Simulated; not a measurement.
## The valence band of Cs2HgSe2 as photoemission sees it

Wanted: projected DOS of Cs2HgSe2, weighted into photoemission and X-ray emission spectra, at several levels of theory.

Calculated with an electronic-structure code; DFT, PBE, plane-wave PAW, default files, scalar-relativistic, in the first sound run; inputs show where later runs differ.

## 1. The starting structure

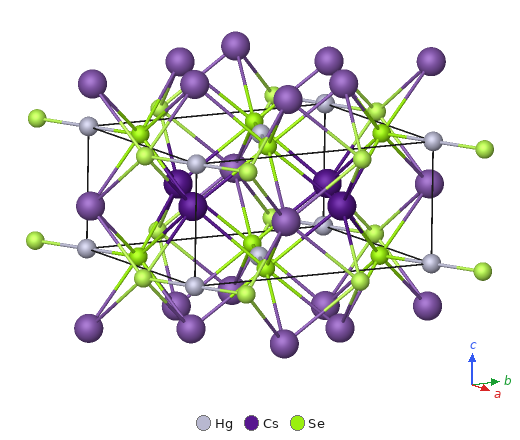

The cell as given, slightly off an axis (mercury light grey, caesium purple, selenium green). Some periodic images of atoms are drawn too.

## 2. The base run

First the ground state, then the DOS by atom and shell, which the cross sections turn into spectra. The DOS is taken on a denser mesh than the density.

Input file input.yaml:

```yaml
crystal:
  lattice:
    - [8.1849, 0.0, 0.0]
    - [0.0, 10.3302, 0.0]
    - [0.0, 0.0, 4.7112]
  atoms:
    - { symbol: Hg, position: [0.0, 0.0, 0.0] }
    - { symbol: Hg, position: [0.5, 0.5, 0.0] }
    - { symbol: Cs, position: [0.10778, 0.33311, 0.5] }
    - { symbol: Cs, position: [0.89222, 0.66689, 0.5] }
    - { symbol: Cs, position: [0.60778, 0.16689, 0.5] }
    - { symbol: Cs, position: [0.39222, 0.83311, 0.5] }
    - { symbol: Se, position: [0.26975, 0.09445, 0.0] }
    - { symbol: Se, position: [0.73025, 0.90555, 0.0] }
    - { symbol: Se, position: [0.76975, 0.40555, 0.0] }
    - { symbol: Se, position: [0.23025, 0.59445, 0.0] }
kpoints:
  mp_grid: { grid: [4, 4, 6] }
  band_path:
    path:
      - [0.0, 0.0, 0.0]
      - [0.5, 0.0, 0.0]
      - [0.5, 0.5, 0.0]
      - [0.0, 0.5, 0.0]
      - [0.0, 0.0, 0.0]
      - [0.0, 0.0, 0.5]
      - [0.5, 0.0, 0.5]
      - [0.5, 0.5, 0.5]
      - [0.0, 0.5, 0.5]
      - [0.0, 0.0, 0.5]
    npoints: 10
scf:
  occupations: { method: fermi_dirac, width: 0.02 }
  n_extra_bands: 24
hamiltonian:
  xc: pbe
  pseudopotentials: { kind: paw }
output:
  forces: true
  stress: true
  dos:
    projected: true
    de: 0.05
    e_range: [-28, 12]
    nscf_kmesh: { grid: [6, 4, 8] }
  fatbands: true
```

Run with:

```sh
> dft run input.yaml --threads 4 --pin off --max-ram 8192MiB --backend cpu --events-out ev --progress --plain --runs-dir out
```

Numbers of over 12 decimals in the logs are rounded to 6 here.

The program printed:

```text
scf.n_extra_bands = 24 over 70 filled bands (N_el = 140.0): the run solves 94 bands
Engine: dft, aarch64-unknown-linux-gnu
Pseudopotentials: kind: paw
Pseudopotential: Hg, paw, valence charge 20, recommended cutoff 420 eV (normal), Hg.paw
Pseudopotential: Cs, paw, valence charge 9, recommended cutoff 420 eV (normal), Cs.paw
Pseudopotential: Se, paw, valence charge 16, recommended cutoff 420 eV (normal), Se.paw
Functional definition: PBE
  parameter kappa = 0.804
  parameter beta = 0.066725
  exchange = pbe_x(kappa = kappa, mu = beta*pi^2/3)
  correlation = pbe_c(beta = beta)
Crystal: 10 atoms, lattice volume = 398.340 Å³
Basis set: ecut = 420 eV, 7743 PW (Γ), exchange–correlation on 120×144×64 points (8 copies of the dense FFT grid, shifted against one another)
Bands: 94, of which v1, the nominal top of the filled ones, is band 70 counted from 1 (69 counted from 0)
Symmetry: 8 space group operations
Space group: Pbam (ITA 55), of the structure as read, at distance tolerance 7.4e-5 Å
k-points: 36 of 96
Non-local potential: Hg, projectors of the file, l = 0: 3, l = 1: 2, l = 2: 2, l = 3: 1
Non-local potential: Cs, projectors of the file, l = 0: 3, l = 1: 2, l = 2: 2, l = 3: 2
Non-local potential: Se, projectors of the file, l = 0: 2, l = 1: 2, l = 2: 3, l = 3: 1
PAW form: soft (Blöchl's): semilocal exchange-correlation on the pseudo side does not see the compensation charge
PAW one-centre angular grid: Hg, 590 points (default); XC on 64 Gauss nodes
PAW one-centre angular grid: Cs, 194 points (default); XC on 64 Gauss nodes
PAW one-centre angular grid: Se, 590 points (default); XC on 64 Gauss nodes
Initial density: superposition of atomic densities (neutral atoms: chi_scale 0, normalization atom), corrected by the library's trained network
Initial wavefunctions: pseudopotential atomic-orbital guess
Functional: x = pbe(κ = 0.804, μ = 0.219515), c = pbe(β = 0.066725)
SCF iter   1: F=—  HF=-72195.091457 eV  |F-HF|=—  |Δ(HF+E_count)|=         —  Δρ=6.20e-4  dr2=1.14e-3  ethr=1.77e-3  ⟨swp⟩=7.1  Hψ=15034  notcnv=0  defer=265
preconditioner: auto → Resta (q_TF=auto, 2.292 Å⁻¹)  ε∞=3.1  [insulator: Δε(μ)=2.000 eV  Ē_g=11.195 eV  σ=0.020 eV  W_gap=1.00  n_scr=76 (ndim 8)  ℏωp=16.2 eV  f_vac=0.107  D(μ)=0.00/eV (n_scr^D=0)  ε∞_Penn≈3.1]
SCF iter   2: F=—  HF=-72195.094461 eV  |F-HF|=—  |Δ(HF+E_count)|=   3.00e-3  Δρ=4.04e-4  dr2=6.45e-4  ethr=8.14e-7  ⟨swp⟩=3.1  Hψ=7746  notcnv=0  defer=623
SCF iter   3: F=—  HF=-72195.094948 eV  |F-HF|=—  |Δ(HF+E_count)|=   4.88e-4  Δρ=1.42e-4  dr2=6.95e-5  ethr=4.61e-7  ⟨swp⟩=2.0  Hψ=4079  notcnv=0  defer=623
SCF iter   4: F=—  HF=-72195.095100 eV  |F-HF|=—  |Δ(HF+E_count)|=   1.52e-4  Δρ=4.35e-5  dr2=1.02e-5  ethr=4.97e-8  ⟨swp⟩=2.0  Hψ=4945  notcnv=0  defer=623
SCF iter   5: F=—  HF=-72195.095107 eV  |F-HF|=—  |Δ(HF+E_count)|=   6.50e-6  Δρ=2.59e-5  dr2=5.27e-6  ethr=7.29e-9  ⟨swp⟩=2.0  Hψ=4945  notcnv=0  defer=623
SCF iter   6: F=—  HF=-72195.095107 eV  |F-HF|=—  |Δ(HF+E_count)|=   1.10e-7  Δρ=8.76e-6  dr2=6.36e-7  ethr=3.76e-9  ⟨swp⟩=2.0  Hψ=4009  notcnv=0  defer=623
SCF iter   7: F=-72195.095107 eV  HF=-72195.095107 eV  |F-HF|=2.17e-8  |Δ(HF+E_count)|=   5.26e-8  Δρ=2.48e-6  dr2=4.35e-8  ethr=7.14e-11  ⟨swp⟩=11.4  Hψ=19328  notcnv=0
SCF 1 converged in 7 iterations: F = -72195.095107 eV  dr2 = 4.35e-8
  greatest PAW one-centre occupation: 1.000 electrons in one spin orbital (limit 2), on the Hg atom at site 1 (counted from 0), in its partial waves of l = 0
NSCF: frozen V_eff on 91 k-points
NSCF: frozen V_eff on 60 k-points
SCF converged after 7 iterations
Free energy (F): -72195.095107 eV
Harris-Foulkes:  -72195.095107 eV  (|F-HF|=2.17e-8)
Internal energy: -72195.095107 eV  (E = F + TS)
E sigma→0 (E₀):  -72195.095107 eV
Fermi energy:    6.287631 eV
--- Per-component energies (eV) ---
  E_band       = -2919.436482
  E_kinetic    = 2257.131183
  E_local      = -21440.067098  (includes V_loc(G=0)·N_el)
  E_nonlocal   = -2120.151562
  E_hartree    = 9950.538718
  E_xc         = -1559.571822
  E_vxc        = -1428.995120  (∫ρ·V_xc dr)
  E_paw        = -47799.814587  (= ΣΔE_a)
  E_vpaw       = -88.412973  (= ΣTr[D̂ρ^β])
  E_aug_tail   = -0.000538  (compensation charges beyond the density's cutoff)
  E_ewald      = -11483.159401
  E_smearing   = -0.000000  (= −TS)
  E_closure    = 0.000000  (closes the sum)
  Σ components = -72195.095107   (vs F -72195.095107, Δ=0.00e0)
--- Forces (eV/Å), atoms counted from 1 ---
  atom   1  Hg     0.00000000     0.00000000     0.00000000
  atom   2  Hg     0.00000000     0.00000000     0.00000000
  atom   3  Cs     0.00625484    -0.01043178     0.00000000
  atom   4  Cs    -0.00625484     0.01043178     0.00000000
  atom   5  Cs     0.00625484     0.01043178     0.00000000
  atom   6  Cs    -0.00625484    -0.01043178     0.00000000
  atom   7  Se     0.37096638     0.16138920     0.00000000
  atom   8  Se    -0.37096638    -0.16138920     0.00000000
  atom   9  Se     0.37096638    -0.16138920     0.00000000
  atom  10  Se    -0.37096638     0.16138920     0.00000000
  max |Σ_I F_I| component: 5.55e-17 eV/Å
--- Stress (GPa, compression-positive) ---
        2.494560       0.000000       0.000000
        0.000000       1.442099       0.000000
        0.000000       0.000000       1.210941
  P = ⅓ Tr σ = 1.7159 GPa (17.159 kbar)
--- Band table (eV; the first three rows and the last of 36) ---
  k-point 0: bands = [... 66 lower, 4.9180, 5.0729, 5.1981, 5.2330, 7.2646, 8.1194, 8.3836, 8.9608, ... 20 higher]
  k-point 1: bands = [... 66 lower, 4.7600, 4.9258, 5.0625, 5.0746, 7.4921, 8.2019, 8.2304, 9.0482, ... 20 higher]
  k-point 2: bands = [... 66 lower, 4.6684, 4.8039, 4.8098, 4.8282, 7.8329, 8.0874, 8.2592, 8.5884, ... 20 higher]
  k-point 35: bands = [... 66 lower, 4.5827, 4.5827, 5.1596, 5.1596, 7.6587, 7.6587, 8.4363, 8.4363, ... 20 higher]
```

Run time: 88 s. Hardware: 4 threads of Arm Neoverse V2, shared host; peak memory 2.1 GiB.

This step gave:

```
free energy                                    : -72195.0951 eV
Fermi energy                                   : 6.288 eV
symmetry operations                            : 8
pressure                                       : 1.716 GPa
gap on the k-mesh                              : 2.005 eV
zero of energy                                 : valence-band maximum
share of occupied states in no projected shell : 0.0088 of the occupied states in the window
gap on the path                                : 1.998 eV
least direct gap on the path                   : 2.032 eV
valence top on path                            : 0.006 eV
```

Electronic bands along the path, in eV, zero at the valence-band maximum; v1 is the highest filled band, c1 the lowest empty one:

| point | v4 | v3 | v2 | v1 | c1 | c2 | c3 | c4 |
| --- | --- | --- | --- | --- | --- | --- | --- | --- |
| Γ | -0.34 | -0.19 | -0.06 | -0.03 | 2.00 | 2.86 | 3.12 | 3.70 |
| X | -0.10 | -0.10 | 0.00 | 0.00 | 2.59 | 2.59 | 3.36 | 3.36 |
| S | -0.21 | -0.21 | -0.02 | -0.02 | 2.94 | 2.94 | 2.96 | 2.96 |
| Y | -0.51 | -0.51 | -0.04 | -0.04 | 2.48 | 2.48 | 3.46 | 3.46 |
| Γ | -0.34 | -0.19 | -0.06 | -0.03 | 2.00 | 2.86 | 3.12 | 3.70 |
| Z | -0.70 | -0.58 | -0.54 | -0.31 | 2.80 | 2.83 | 2.86 | 3.00 |
| U | -0.59 | -0.59 | -0.10 | -0.10 | 2.44 | 2.44 | 2.68 | 2.68 |
| R | -0.68 | -0.68 | -0.10 | -0.10 | 2.40 | 2.40 | 3.18 | 3.18 |
| T | -0.58 | -0.58 | -0.41 | -0.41 | 2.82 | 2.82 | 2.95 | 2.95 |
| Z | -0.70 | -0.58 | -0.54 | -0.31 | 2.80 | 2.83 | 2.86 | 3.00 |

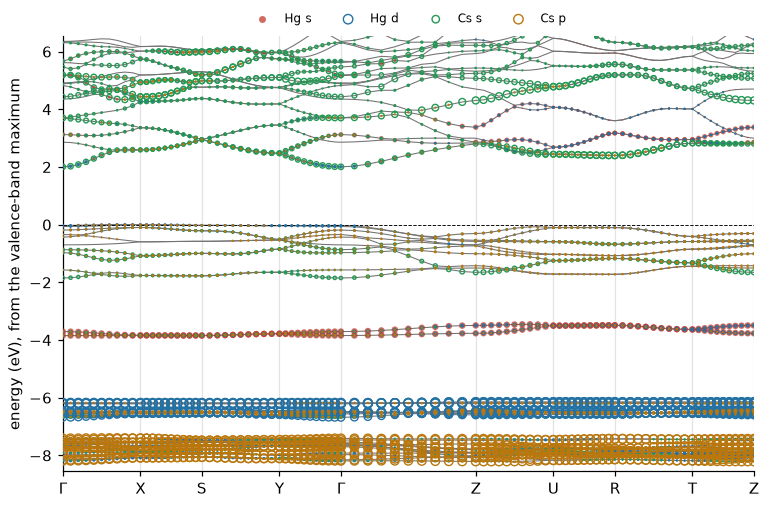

Electronic bands along the path; dots are coloured as in the legend, and their area grows with the weight.

The DOS has structure finer than the step of the table below, so its rows give means over 2 eV, whole bins alone (the curve runs from -22.4 to 6.66 eV). Peaks (eV: height): total -20.8: 40, -7.7: 48.6, -6.5: 110, -6.1: 60.2; Cs 5p -8.1: 31.5, -7.9: 38.7, -7.7: 46.5, -7.4: 38.6; Se 4p -1.6: 16.0, -1.0: 14.5, -0.5: 13.2, -0.1: 16.1; Hg 5d -6.5: 96.3, -6.1: 59.9; Se 4s -11.8: 15.6, -11.1: 29.4, -6.5: 4.47.

* holds the states left over by the projection beside any projected weight of its own, shared among the starred shells. DOS against E, zero at the valence-band maximum; means over each step; 7 of 10 lines; values in states/eV/cell:

```csv
E (eV),total,Cs 5p,Se 4p,Hg 5d,Se 4s,Hg 6s,Cs 6s
-20,3.55,9.6e-4,0.0167,1.3e-4,6.8e-4,0.00105,0.0772
-18,0,0,0,0,0,0,0
-16,0,0,0,0,0,0,0
-14,0,0,0,0,0,0,0
-12,4.00,0.0666,0.0316,0.227,3.32,0.158,0.176
-10,0.00306,0,0,0,0.00299,0,5.1e-6
-8,12.0,11.5,0.215,0.187,0.0568,0.00907,0.0635
-6,10.0,0.217,0.281,9.20,0.261,0.00437,0.0203
-4,2.00,0,0.649,0.137,0.0940,1.04,0.0390
-2,3.70,0,3.26,0.00569,0.0154,0.00588,0.219
0,6.30,0,5.71,0.117,0.00853,0.00673,0.142
2,2.32,0,0.601,0.0538,0.0856,0.266,0.438
4,5.69,0,0.556,0.0359,0.0677,0.318,0.726
```

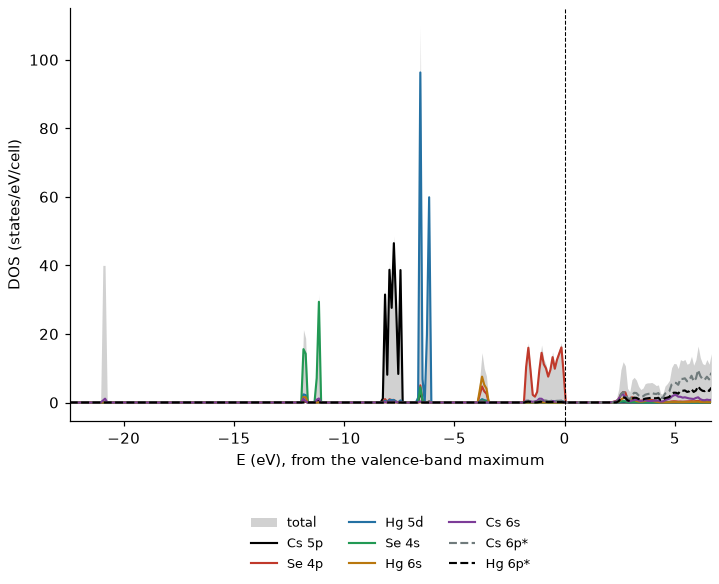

DOS against E.

This run's widths, added to any smearing of the DOS itself: Gaussian 0.15 eV, Lorentzian 0.2 eV plus 0.05 an eV of depth. Table of intensity by binding energy, zero at the valence-band maximum; values in % of the maximum within 13 eV:

| binding energy (eV) | 21.2 eV | 40.8 eV | 1486.7 eV | 9251.7 eV |
| --- | --- | --- | --- | --- |
| 0.0 | 16.8 | 3.42 | 10.8 | 6.31 |
| 2.5 | 1.82 | 0.959 | 1.79 | 1.83 |
| 5.0 | 2.59 | 5.40 | 6.00 | 6.44 |
| 7.5 | 78.0 | 20.9 | 46.9 | 63.0 |
| 10.0 | 2.66 | 1.37 | 3.37 | 5.27 |
| 12.5 | - | 1.11 | 3.59 | 6.54 |
| 15.0 | - | 0.224 | 0.625 | 1.15 |
| 17.5 | - | 0.130 | 0.654 | 1.54 |
| 20.0 | - | 0.215 | 4.49 | 12.5 |

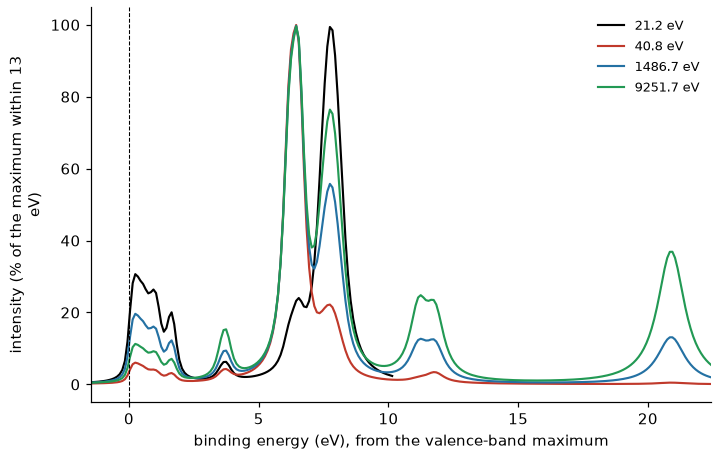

Intensity against binding energy.

Maxima picked by a test of local sharpness, so broad peaks and shoulders can be missing; peaks within 0.45 eV of a curve's cut are left out. Valence peaks, by row:

```
photon energy (eV)  binding energy (eV)  height (% of the maximum within 13 eV)  main shell  its share (%)
              21.2                 7.77                                     100       Cs 5p          98.14
              21.2                 6.52                                   24.07       Hg 5d          49.41
              21.2                 3.72                                   6.384       Se 4p          76.94
              21.2                 1.62                                   20.26       Se 4p          97.75
              21.2               0.9697                                   26.46       Se 4p          98.31
              21.2               0.2697                                   30.74       Se 4p          98.23
              40.8                 7.72                                   22.26       Cs 5p          67.74
              40.8                 6.47                                     100       Hg 5d          98.12
              40.8                 3.72                                   4.331       Hg 5d          80.91
              40.8               0.2697                                   6.052       Se 4p          64.61
              1487                20.92                                   13.17       Cs 5s          98.72
              1487                11.72                                    12.6       Se 4s          74.33
              1487                11.22                                   12.69       Se 4s          83.87
              1487                 7.77                                   55.92       Cs 5p          86.62
              1487                 6.47                                     100       Hg 5d           92.4
              1487                 3.72                                   9.553       Hg 5d          34.54
              1487                 1.62                                   12.36       Se 4p          92.36
              1487               0.9697                                   16.13       Se 4p          93.01
              1487               0.2697                                   19.67       Se 4p           88.5
              9252                20.92                                   37.09       Cs 5s          99.37
              9252                11.72                                   23.61       Se 4s          82.63
              9252                11.22                                   24.85       Se 4s          89.23
              9252                 7.77                                   76.71       Cs 5p          90.02
              9252                 6.47                                     100       Hg 5d           88.9
              9252                 3.72                                    15.6       Hg 6s          56.21
              9252                 1.62                                   7.174       Se 4p          79.96
              9252               0.9697                                   9.269       Se 4p          81.31
              9252               0.2697                                   11.29       Se 4p          77.49
```

The intensity has structure finer than the step of the table below, so its rows give means over 2 eV, whole bins alone (the curve runs from -22.4 to 1.46 eV). Peaks (eV: height): Se K-beta valence -0.7: 100.0; Se K-beta valence, E along x -1.5: 76.7; Se K-beta valence, E along y -0.6: 112; Se K-beta valence, E along z -0.5: 125; Se L3-N1 -11.4: 99.9.

Shapes are the site's partial DOS without matrix elements, which overweights lines from ligand s bands. The intensity by emission energy less the core level's binding energy, zero at the valence-band maximum; means over each step; values in % of the unpolarised maximum:

```
emission energy less the core level's binding energy (eV)  Se K-beta valence  Se K-beta valence, E along x  Se K-beta valence, E along y  Se K-beta valence, E along z  Se L3-N1
                                                      -20              0.717                         0.684                         0.728                         0.739      1.13
                                                      -18              0.792                         0.799                         0.789                         0.789      1.91
                                                      -16               1.01                          1.07                         0.990                         0.975      4.01
                                                      -14               1.44                          1.64                          1.37                          1.31      13.9
                                                      -12               2.29                          2.84                          2.09                          1.94      73.9
                                                      -10               3.81                          4.52                          3.55                          3.38      40.9
                                                       -8               7.79                          9.56                          7.18                          6.62      11.6
                                                       -6               12.2                          16.4                          10.8                          9.35      10.0
                                                       -4               25.2                          35.1                          22.0                          18.4      5.12
                                                       -2               68.3                          67.1                          69.0                          68.9      2.45
                                                        0               78.3                          44.9                          89.1                           101      1.28
```

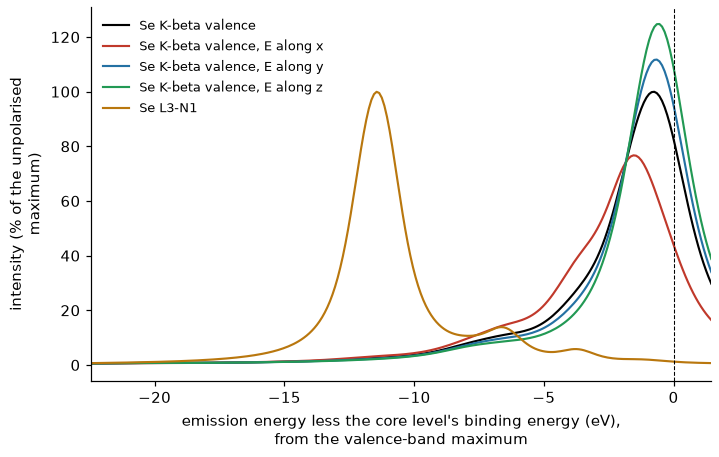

Intensity, plotted against emission energy less the core level's binding energy.

Sums over each group's atoms; left-over states aren't shared out by site. Site centres, by row:

```csv
group,element,shell,occupied states,centre of occupied part (eV),centre up to the window's top (eV)
Hg1,Hg,6s,2.454,-4.763,-1.727
Hg1,Hg,5d,19.76,-6.417,-6.321
Cs3,Cs,5s,7.789,-20.9,-20.9
Cs3,Cs,6s,1.484,-6.606,1.768
Cs3,Cs,5p,23.49,-7.786,-7.786
Se7,Se,4s,7.524,-10.79,-10.05
Se7,Se,4p,20.34,-1.38,-0.7637
```

Shapes are the site's partial DOS without matrix elements, which overweights lines from ligand s bands. Emission peaks, by row:

```csv
line,energy (eV),height (%)
Se K-beta valence,-0.7697,100
"Se K-beta valence, E along x",-1.52,76.73
"Se K-beta valence, E along y",-0.6697,111.8
"Se K-beta valence, E along z",-0.5697,124.9
Se L3-N1,-11.42,100
Se L3-N1,-6.62,13.87
Se L3-N1,-3.77,5.822
```

The broadened DOS, unweighted empty DOS has structure finer than the step of the table below, so its rows give means over 0.5 eV, whole bins alone (the curve runs from -0.945 to 6.06 eV). Peaks (eV: height): 2.76: 7.35.

Broadened DOS, unweighted empty DOS against E, zero at the valence-band maximum; means over each step:

```csv
E (eV),"broadened DOS, unweighted empty DOS (states/eV/cell)"
1.0,0
1.5,0.00554
2.0,0.585
2.5,5.32
3.0,6.37
3.5,5.23
4.0,5.12
4.5,5.23
5.0,9.87
5.5,11.9
```

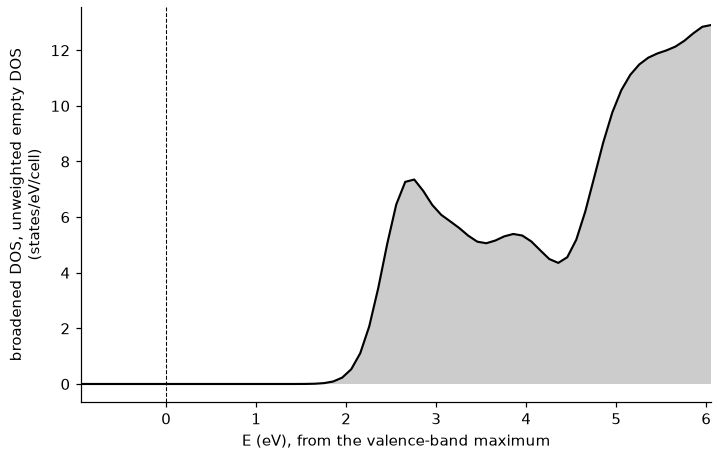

Broadened DOS, unweighted empty DOS, plotted against E.

The spectra weight each projected shell by its atomic cross section (Dirac–Hartree–Slater) and angular factor, for linear light with the analyser at 0° from the polarisation. Broadening, on top of any smearing of the DOS itself: a Gaussian of 0.15 eV and a Lorentzian of 0.2 eV plus 0.05 times the binding energy (full widths), Fermi edge at 300 K. Curves are cut 10 eV under the photon energy, above any shell that the free atom's threshold puts out of reach, or at the lower edge of the window: 10.2 eV at 21.2 eV, 22.5 eV at 40.8 eV, 22.5 eV at 1486.7 eV and 22.5 eV at 9251.7 eV. A star in tables and legends marks shells that hold the states left over by the projection (0.9 % of the filled ones), a stand-in for orbitals that the files don't project on. Dipole terms alone, which is rough above 3 keV; no background, satellites or final-state effects.

Share of each shell in the spectrum's area (%), by photon energy:

```csv
shell,21.2 eV,40.8 eV,1486.7 eV,9251.7 eV
Hg 6s,0.1,0.0,0.8,2.3
Hg 5d,7.3,80.0,43.8,32.0
Cs 5s,0.0,0.5,9.6,20.7
Cs 5p,64.5,13.4,24.8,26.8
Se 4s,0.0,1.1,8.3,13.1
Se 4p,27.9,4.8,12.5,4.8
```

Cross sections used, in Mb an electron:

| shell | 21.2 eV | 40.8 eV | 1486.7 eV | 9251.7 eV |
| --- | --- | --- | --- | --- |
| Hg 6s | 0.13 | 0.016 | 3.3e-4 | 1.3e-5 |
| Hg 5d | 1.9 | 4.1 | 0.0028 | 3.1e-5 |
| Cs 5s | - | 0.043 | 0.0013 | 3.8e-5 |
| Cs 5p | 4.1 | 0.33 | 0.0011 | 1.9e-5 |
| Se 4s | - | 0.075 | 0.0011 | 2.4e-5 |
| Se 4p | 2.0 | 0.14 | 6.9e-4 | 4.9e-6 |

At this level the gap is 2.00 eV on the path.

(Continued in part 2 of 2.)

[Logs are printed without paths, hosts, clocks, repeated set-up lines and the standing remarks that a program may print on its own settings, such as how far it seeks lower states.]

[Hosts, paths, dates, database ids (printed as entryN), source tags and the programs' standing remarks are cut or masked in the printed files.]

[Maps of the electrostatic potential energy from the program leave out the sawtooth potential of an applied field or a dipole correction, so their vacuum need not be flat; work functions include it.]

[Peak lists hold at most the 14 tallest peaks of each spectrum; further lines can be left out.]
